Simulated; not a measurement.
# CH₄AlNO: reading failed and doubtful runs

3 inputs were typed for CH₄AlNO. Each is run as it stands; the log then has to tell whether the result can be used.

Program: an electronic-structure code, Gaussian basis. Level of theory: the settings change from run to run. These are calculated values, not measurements.

### 1 The molecule

An earlier PBE0-D4 in a triple-zeta def2 set relaxation fixed the geometry.

SMILES `[OH][Al]1[CH2][NH]1`, 8 atoms, charge 0, spin multiplicity 1.

Atoms are counted from 1 here; the program's logs count them from 0.

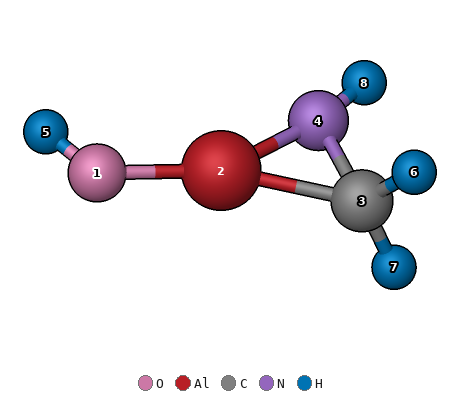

The structure; oxygen pink, aluminium red, carbon grey, nitrogen purple, hydrogen blue; atoms are numbered from 1 in the order of the file.

### 2 Try 1

The input, in.yaml:

```yaml
crystal:
  periodic: [false, false, false]
  atoms:
    - {symbol: O, position_ang: [-0.564136, 1.867840, -1.297941]}
    - {symbol: Al, position_ang: [-0.119801, 0.785350, -0.735231]}
    - {symbol: C, position_ang: [0.622180, -0.424844, 0.920738]}
    - {symbol: N, position_ang: [-0.430984, -1.060884, 0.061907]}
    - {symbol: H, position_ang: [-1.270907, 1.796514, -1.997064]}
    - {symbol: H, position_ang: [1.993024, -0.657249, 0.685209]}
    - {symbol: H, position_ang: [0.558381, -0.428026, 1.826343]}
    - {symbol: H, position_ang: [-0.632668, -1.991293, 0.188455]}
basis:
  gaussian: {orbitals: "6-31G*"}
hamiltonian: {xc: {name: HF}}
correlation: {method: mp2, frozen_orbitals: {O: 9}}
scf: {lower_state_search: full}
output: {forces: true}
```

Run with:

```
> dft run in.yaml --threads 2 --pin off --events-out ev --progress --plain --max-ram 4352MiB
```

Log:

```text
Functional definition: HF
  name "HF"
  cite "Fock, Z. Phys. 61, 126 (1930) doi:10.1007/BF01340294"
  parent pbe
  exchange = exact_x
  correlation = 0
Error: "frozen_orbitals" has no count for Al
```

Wall time 0.05 s (2 threads of Arm Neoverse V2, shared host).

What is wrong: Refused before any calculation. Frozen orbitals are typed for one element alone, and the program wants a count for each. Its coordinates are also moved off the relaxed structure. Cure: leave frozen_orbitals out, or give every element a count that its core really has.

### 3 Try 2

The input, in.yaml:

```yaml
crystal:
  periodic: [false, false, false]
  atoms:
    - {symbol: O, position_ang: [-0.581475, 2.023104, -1.252602]}
    - {symbol: Al, position_ang: [-0.134197, 0.662972, -0.371905]}
    - {symbol: C, position_ang: [0.770477, -0.470276, 0.855744]}
    - {symbol: N, position_ang: [-0.363672, -0.999366, -0.015327]}
    - {symbol: H, position_ang: [-1.274728, 2.062189, -1.908308]}
    - {symbol: H, position_ang: [1.752024, -0.906061, 0.653651]}
    - {symbol: H, position_ang: [0.568408, -0.468392, 1.929677]}
    - {symbol: H, position_ang: [-0.644938, -1.961171, 0.053269]}
basis:
  gaussian: {orbitals: def2-mTZVP}
magnetization: {spin_polarized: true, initial_magnetization: 3}
hamiltonian: {xc: {name: PBEsol}}
accuracy: high
```

Launched as before.

Log:

```text
Error: a molecule whose nuclei and cores have a total charge of 38 cannot have a net charge of 0 together with 3 unpaired electrons
```

Wall time 0.05 s (2 threads of Arm Neoverse V2, shared host).

**Diagnosis.** The program refused the input. The number of unpaired electrons doesn't fit the electron count. Fix: make charge and initial_magnetization agree: an even electron count takes an even number of unpaired electrons.

### 4 Try 3

The input, in.yaml:

```yaml
crystal:
  periodic: [false, false, false]
  atoms:
    - {symbol: O, position_ang: [-0.799111, 2.401087, -1.424379]}
    - {symbol: Al, position_ang: [-0.342629, 0.765323, -0.518183]}
    - {symbol: C, position_ang: [0.989155, -0.576039, 0.992053]}
    - {symbol: N, position_ang: [-0.452368, -1.229335, 0.220357]}
    - {symbol: H, position_ang: [-1.678634, 2.417561, -2.382752]}
    - {symbol: H, position_ang: [2.178922, -1.166467, 0.978236]}
    - {symbol: H, position_ang: [0.814280, -0.453864, 2.369950]}
    - {symbol: H, position_ang: [-0.792166, -2.432199, 0.101149]}
basis:
  gaussian: {orbitals: aug-cc-pVTZ}
hamiltonian: {xc: {name: wPBEh}}
relax: {f_tol: 0.0001, max_steps: 2}
```

Launched as before.

Log:

```text
Functional definition: wPBEh
  name "wPBEh"
  cite "Heyd, Scuseria & Ernzerhof, J. Chem. Phys. 118, 8207 (2003) doi:10.1063/1.1564060"
  cite "Krukau, Vydrov, Izmaylov & Scuseria, J. Chem. Phys. 125, 224106 (2006) doi:10.1063/1.2404663"
  cite "Heyd & Scuseria, J. Chem. Phys. 120, 7274 (2004) doi:10.1063/1.1668634"
  cite "Ernzerhof & Perdew, J. Chem. Phys. 109, 3313 (1998) doi:10.1063/1.476928"
  cite "Perdew, Burke & Ernzerhof, Phys. Rev. Lett. 77, 3865 (1996) doi:10.1103/PhysRevLett.77.3865"
  parent pbe
  parameter a = 0.25
  parameter omega = 0.11/bohr
  exchange = wpbe_x - a*pbe_x_sr(omega) + a*exact_x_sr(omega)
  correlation = pbe_c
1232 factors; their error is unknown
160 factors; integrals over basis functions are off by at most 2.6e-7 eV
mean field evaluation 1: about -11206.0769 eV, gradient 8.9e1 eV
mean field evaluation 2: about -11086.9826 eV, gradient 1.9e2 eV
mean field evaluation 4: about -11219.9222 eV, gradient 4.3e1 eV
mean field evaluation 8: about -11223.6837 eV, gradient 4.3e-1 eV
mean field evaluation 16: about -11223.6808 eV, gradient 8.5e-4 eV
mean field -11223.68077183 eV, -412.4626606806 hartree, gradient 2.3e-5 eV, S^2 0.000000; 0 other end points of the search recorded, 0 dependent functions left out
the calculation of the forces begins
reference -11223.68083878 eV, -412.4626631409 hartree; 19, 19 occupied and 261, 261 virtual orbitals, 1232 factors
relax step   1: F+E_penalty+E_count = -11223.68077183 eV  Δ(F+E_penalty+E_count) = +0.000e0 eV  max|allowed force component| = 4.671e0 eV/Å  Δτ_max = 0.0000 Å  (37 SCF iters, accepted)
these checks for a lower state are left out or cut short: starts, cluster_reference, orbital_swaps, neighbouring_geometries, increment
1232 factors; their error is unknown
160 factors; integrals over basis functions are off by at most 2.5e-7 eV
mean field -11227.70658169 eV, -412.6106064643 hartree, gradient 2.6e-5 eV, S^2 0.000000; 0 other end points of the search recorded, 0 dependent functions left out
the calculation of the forces begins
reference -11227.70664391 eV, -412.6106087507 hartree; 19, 19 occupied and 261, 261 virtual orbitals, 1232 factors
relax step   2: F+E_penalty+E_count = -11227.70658169 eV  Δ(F+E_penalty+E_count) = -4.026e0 eV  max|allowed force component| = 3.767e0 eV/Å  Δτ_max = 0.1941 Å  (43 SCF iters, accepted)
Error: geometry relaxation did not converge after 2 steps: max|allowed force component| = 3.77e0 eV/Å (threshold 1.0e-4). Raise `relax.max_steps` over both its present limit and 2, loosen `relax.f_tol`, or start from a geometry closer to equilibrium. Where this run's directory can be resumed (`checkpoint.write`), a resume goes on for up to `relax.max_steps` more
```

Wall time 18 s (2 threads of Arm Neoverse V2, shared host); peak memory 0.85 GiB.

What is wrong: It stopped unconverged. The relaxation is allowed too few steps for its threshold. The start was also shaken off the relaxed geometry, so there is far to go. Its coordinates are also moved off the relaxed structure. Fix: raise relax.max_steps.

### 5 How the tries ended

```tsv
try	level	ended	cause	time
1	MP2/6-31G*	refused	frozen orbitals are typed for one element alone, and the program wants a count for each	0.05 s
2	PBEsol/def2-mTZVP	refused	the number of unpaired electrons doesn't fit the electron count	0.05 s
3	wPBEh/aug-cc-pVTZ	not converged	the relaxation is allowed too few steps for its threshold	18 s
```

**Reading.** 2 refused, 1 not converged. A refusal costs next to no computing time.
